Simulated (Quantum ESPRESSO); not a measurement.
## NiO: fields calculation (part 1 of 2)

System: NiO (Fm-3m, 2 atoms in the cell).
Method: Kohn-Sham DFT of a periodic cell, r2SCAN, DFT+U, unnamed-code NC SR PBE, spin-polarised (Quantum ESPRESSO 7.5).

The structure derives from an entry of the Crystallography Open Database.

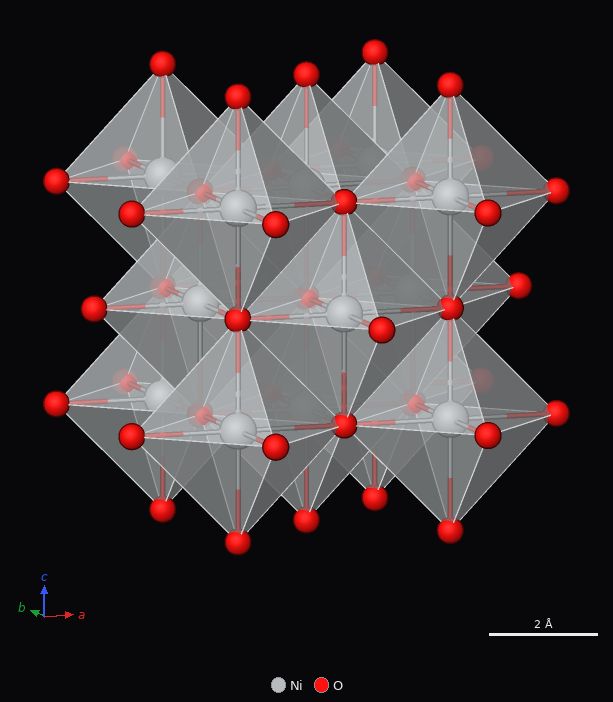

The structure as given in the input (polyhedral view of the cell 4 times as large as that of the calculation, set on its symmetry axes, seen slightly off an axis; polyhedra are completed across the faces of the cell). An atom can appear more than once, as a periodic image.

**The input**
```
&CONTROL
  calculation = 'scf'
  prefix = 'pwscf'
  outdir = './tmp'
  pseudo_dir = './pseudo'
  tprnfor = .true.
  disk_io = 'low'
/
&SYSTEM
  space_group = 225
  A = 4.17180328
  nat = 2
  ntyp = 2
  ecutwfc = 103
  nbnd = 22
  input_dft = 'r2scan'
  occupations = 'fixed'
  nspin = 2
  starting_magnetization(1) = 0.0556
  starting_magnetization(2) = 0
  tot_magnetization = 2
  nosym = .true.
/
&ELECTRONS
  conv_thr = 1d-08
  electron_maxstep = 120
  mixing_beta = 0.3
/
ATOMIC_SPECIES
Ni    58.6934 Ni.upf
O     15.9990 O.upf
ATOMIC_POSITIONS crystal_sg
Ni     0.0000000000    0.0000000000    0.0000000000
O      0.5000000000    0.0000000000    0.0000000000
K_POINTS automatic
8 8 8 0 0 0
HUBBARD {ortho-atomic}
U Ni-3d 6.0
```

**File pp_density.in**
```
&INPUTPP
  prefix = 'pwscf'
  outdir = './tmp'
  filplot = 'density.dat'
  plot_num = 0
/
&PLOT
  nfile = 1
  filepp(1) = 'density.dat'
  iflag = 3
  output_format = 6
  fileout = 'density.cube'
/
```

**File pp_potential.in**
```
&INPUTPP
  prefix = 'pwscf'
  outdir = './tmp'
  filplot = 'potential.dat'
  plot_num = 11
/
&PLOT
  nfile = 1
  filepp(1) = 'potential.dat'
  iflag = 3
  output_format = 6
  fileout = 'potential.cube'
/
```

**File pp_spin.in**
```
&INPUTPP
  prefix = 'pwscf'
  outdir = './tmp'
  filplot = 'spin.dat'
  plot_num = 6
/
&PLOT
  nfile = 1
  filepp(1) = 'spin.dat'
  iflag = 3
  output_format = 6
  fileout = 'spin.cube'
/
```

**File pp_elf.in**
```
&INPUTPP
  prefix = 'pwscf'
  outdir = './tmp'
  filplot = 'elf.dat'
  plot_num = 8
/
&PLOT
  nfile = 1
  filepp(1) = 'elf.dat'
  iflag = 3
  output_format = 6
  fileout = 'elf.cube'
/
```

Machine: 1 thread of Arm Neoverse V2, 24 GiB of memory available, shared host.

Launch command:
```bash
OMP_NUM_THREADS=1 pw.x -in pw.in > pw.out
OMP_NUM_THREADS=1 pp.x -in pp_density.in > pp_density.out
OMP_NUM_THREADS=1 pp.x -in pp_potential.in > pp_potential.out
OMP_NUM_THREADS=1 pp.x -in pp_spin.in > pp_spin.out
OMP_NUM_THREADS=1 pp.x -in pp_elf.in > pp_elf.out
```

**What the program printed**
```
This program is part of the open-source Quantum ESPRESSO suite
     for quantum simulation of materials; please cite
         "P. Giannozzi et al., J. Phys.:Condens. Matter 21 395502 (2009);
         "P. Giannozzi et al., J. Phys.:Condens. Matter 29 465901 (2017);
         "P. Giannozzi et al., J. Chem. Phys. 152 154105 (2020);
          URL
     in publications or presentations arising from this work. More details at

     IMPORTANT: XC functional enforced from input :
     Exchange-correlation= R2SCAN
                           (   0   0   0   0   0 497 498)
     Any further DFT definition will be discarded
     Please, verify this is what you really want

     Message from routine setup :
     BEWARE: nonlinear core correction is not consistent with meta-GGA

     G-vector sticks info
     --------------------
     sticks:   dense  smooth     PW     G-vecs:    dense   smooth      PW
     Sum         877     877    271                17261    17261    2975

     Using Slab Decomposition

     bravais-lattice index     =            2
     lattice parameter (alat)  =       7.8836  a.u.
     unit-cell volume          =     122.4921 (a.u.)^3
     number of atoms/cell      =            2
     number of atomic types    =            2
     number of electrons       =        24.00 (up:  13.00, down:  11.00)
     number of Kohn-Sham states=           22
     kinetic-energy cutoff     =     103.0000  Ry
     charge density cutoff     =     412.0000  Ry
     scf convergence threshold =      1.0E-08
     mixing beta               =       0.3000
     number of iterations used =            8  plain     mixing
     Exchange-correlation= R2SCAN
                           (   0   0   0   0   0 497 498)
     Hubbard projectors: ortho-atomic
     Hubbard parameters of DFT+U (Dudarev formulation) in eV:
     U(Ni-3d) =  6.0000

     Internal variables: lda_plus_u =T, lda_plus_u_kind = 0

     Internal variables: orbital_resolved =F, hub_pot_fix =F, apply_U = F

     celldm(1)=   7.883566  celldm(2)=   0.000000  celldm(3)=   0.000000
     celldm(4)=   0.000000  celldm(5)=   0.000000  celldm(6)=   0.000000

     crystal axes: (cart. coord. in units of alat)
               a(1) = (  -0.500000   0.000000   0.500000 )
               a(2) = (   0.000000   0.500000   0.500000 )
               a(3) = (  -0.500000   0.500000   0.000000 )

     reciprocal axes: (cart. coord. in units 2 pi/alat)
               b(1) = ( -1.000000 -1.000000  1.000000 )
               b(2) = (  1.000000  1.000000  1.000000 )
               b(3) = ( -1.000000  1.000000 -1.000000 )

     PseudoPot. # 1 for Ni read from file:
     Ni.upf
     Pseudo is Norm-conserving + core correction, Zval = 18.0
    unnamed make-channels, of a published file: Generated using ONCVPSP code by D. R.
     Using radial grid of 1372 points,  6 beta functions with:
                l(1) =   0
                l(2) =   0
                l(3) =   1
                l(4) =   1
                l(5) =   2
                l(6) =   2

     PseudoPot. # 2 for O  read from file:
     O.upf
     Pseudo is Norm-conserving + core correction, Zval =  6.0
    unnamed make-channels, of a published file: Generated using ONCVPSP code by D. R.
     Using radial grid of  936 points,  5 beta functions with:
                l(1) =   0
                l(2) =   0
                l(3) =   1
                l(4) =   1
                l(5) =   2

     atomic species   valence    mass     pseudopotential
     Ni               18.00    58.69340     Ni( 1.00)
     O                 6.00    15.99900     O ( 1.00)

     Starting magnetic structure
     atomic species   magnetization
     Ni              0.056
     O               0.000

     No symmetry found

   Cartesian axes

     site n.     atom                  positions (alat units)
         1        Ni     tau(   1) = (   0.0000000   0.0000000   0.0000000  )
         2        O      tau(   2) = (  -0.5000000   0.5000000   0.5000000  )

     number of k points=   260

     Number of k-points >= 100: set verbosity='high' to print them.

     Dense  grid:    17261 G-vectors     FFT dimensions: (  40,  40,  40)

     WARNING: libxc functional with ID  497 depends
      on external parameters: check the user_guide of
      QE if you need to modify them or to check their
      default values.

     WARNING: libxc functional with ID  498 depends
      on external parameters: check the user_guide of
      QE if you need to modify them or to check their
      default values.
     Generating pointlists ...
     new r_m :   0.2063 (alat units)  1.6260 (a.u.) for type    1
     new r_m :   0.2063 (alat units)  1.6260 (a.u.) for type    2

     Initial potential from superposition of free atoms

     starting charge      23.9998, renormalised to      24.0000

     STARTING HUBBARD OCCUPATIONS:

     =================== HUBBARD OCCUPATIONS ===================
     ------------------------ ATOM    1 ------------------------
     Tr[ns(  1)] (up, down, total) =   5.00000  3.00000  8.00000
     Atomic magnetic moment for atom   1 =   2.00000
     SPIN  1
     eigenvalues:
       1.000  1.000  1.000  1.000  1.000
     eigenvectors (columns):
       1.000  0.000  0.000  0.000  0.000
       0.000  1.000  0.000  0.000  0.000
       0.000  0.000  1.000  0.000  0.000
       0.000  0.000  0.000  1.000  0.000
       0.000  0.000  0.000  0.000  1.000
     occupation matrix ns (before diag.):
       1.000  0.000  0.000  0.000  0.000
       0.000  1.000  0.000  0.000  0.000
       0.000  0.000  1.000  0.000  0.000
       0.000  0.000  0.000  1.000  0.000
       0.000  0.000  0.000  0.000  1.000
     SPIN  2
     eigenvalues:
       0.600  0.600  0.600  0.600  0.600
     eigenvectors (columns):
       1.000  0.000  0.000  0.000  0.000
       0.000  1.000  0.000  0.000  0.000
       0.000  0.000  1.000  0.000  0.000
       0.000  0.000  0.000  1.000  0.000
       0.000  0.000  0.000  0.000  1.000
     occupation matrix ns (before diag.):
       0.600  0.000  0.000  0.000  0.000
       0.000  0.600  0.000  0.000  0.000
       0.000  0.000  0.600  0.000  0.000
       0.000  0.000  0.000  0.600  0.000
       0.000  0.000  0.000  0.000  0.600

     Number of occupied Hubbard levels =    8.0000

     Atomic wfc used for Hubbard projectors are orthogonalized

     Starting wfcs are   14 randomized atomic wfcs +    8 random wfcs

     Self-consistent Calculation

     iteration #  1     ecut=   103.00 Ry     beta= 0.30
     Davidson diagonalization with overlap
     ethr =  1.00E-02,  avg # of iterations =  6.4

     =================== HUBBARD OCCUPATIONS ===================
     ------------------------ ATOM    1 ------------------------
     Tr[ns(  1)] (up, down, total) =   4.98232  3.43270  8.41503
     Atomic magnetic moment for atom   1 =   1.54962
     SPIN  1
     eigenvalues:
       0.996  0.996  0.997  0.997  0.997
     eigenvectors (columns):
      -0.992 -0.128 -0.000  0.000 -0.000
       0.000  0.000  0.172  0.750  0.638
      -0.000  0.000 -0.561 -0.458  0.690
       0.128 -0.992 -0.000  0.000  0.000
      -0.000 -0.000  0.810 -0.477  0.342
     occupation matrix ns (before diag.):
       0.996  0.000 -0.000  0.000 -0.000
       0.000  0.997  0.000  0.000  0.000
      -0.000  0.000  0.997  0.000  0.000
       0.000  0.000  0.000  0.996 -0.000
      -0.000  0.000  0.000 -0.000  0.997
     SPIN  2
     eigenvalues:
       0.348  0.348  0.906  0.913  0.917
     eigenvectors (columns):
       0.797  0.605  0.000  0.000  0.000
      -0.000 -0.000  0.731  0.483  0.481
       0.000  0.000  0.159 -0.807  0.568
      -0.605  0.797 -0.000  0.000 -0.000
      -0.000 -0.000 -0.663  0.339  0.667
     occupation matrix ns (before diag.):
       0.348  0.000 -0.000  0.000  0.000
       0.000  0.910  0.000 -0.000  0.005
      -0.000  0.000  0.914 -0.000  0.002
       0.000 -0.000 -0.000  0.348  0.000
       0.000  0.005  0.002  0.000  0.912

     Number of occupied Hubbard levels =    8.4150

     total energy              =    -362.11092153 Ry
     estimated scf accuracy    <      80.85136567 Ry

     total magnetization       =     2.00 Bohr mag/cell
     absolute magnetization    =     2.00 Bohr mag/cell

     iteration #  2     ecut=   103.00 Ry     beta= 0.30
     Davidson diagonalization with overlap
     ethr =  1.00E-02,  avg # of iterations =  1.0

     total energy              =    -362.34422413 Ry
     estimated scf accuracy    <      40.51546262 Ry

     total magnetization       =     2.00 Bohr mag/cell
     absolute magnetization    =     2.00 Bohr mag/cell

     iteration #  3     ecut=   103.00 Ry     beta= 0.30
     Davidson diagonalization with overlap
     ethr =  1.00E-02,  avg # of iterations =  1.0

     total energy              =    -362.36574006 Ry
     estimated scf accuracy    <       0.40922615 Ry

     total magnetization       =     2.00 Bohr mag/cell
     absolute magnetization    =     2.02 Bohr mag/cell

     iteration #  4     ecut=   103.00 Ry     beta= 0.30
     Davidson diagonalization with overlap
     ethr =  1.71E-03,  avg # of iterations =  1.1

     total energy              =    -362.37312305 Ry
     estimated scf accuracy    <       0.08380564 Ry

     total magnetization       =     2.00 Bohr mag/cell
     absolute magnetization    =     2.03 Bohr mag/cell

     iteration #  5     ecut=   103.00 Ry     beta= 0.30
     Davidson diagonalization with overlap
     ethr =  3.49E-04,  avg # of iterations =  1.0

     total energy              =    -362.37359998 Ry
     estimated scf accuracy    <       0.02406762 Ry

     total magnetization       =     2.00 Bohr mag/cell
     absolute magnetization    =     2.04 Bohr mag/cell

     iteration #  6     ecut=   103.00 Ry     beta= 0.30
     Davidson diagonalization with overlap
     ethr =  1.00E-04,  avg # of iterations =  1.1

     total energy              =    -362.37359006 Ry
     estimated scf accuracy    <       0.00268350 Ry
```

The Quantum ESPRESSO run behind this (2 atoms in its input) needed 24 min of wall time on one thread of Arm Neoverse V2. The machine was shared with other jobs, which can slow a run.
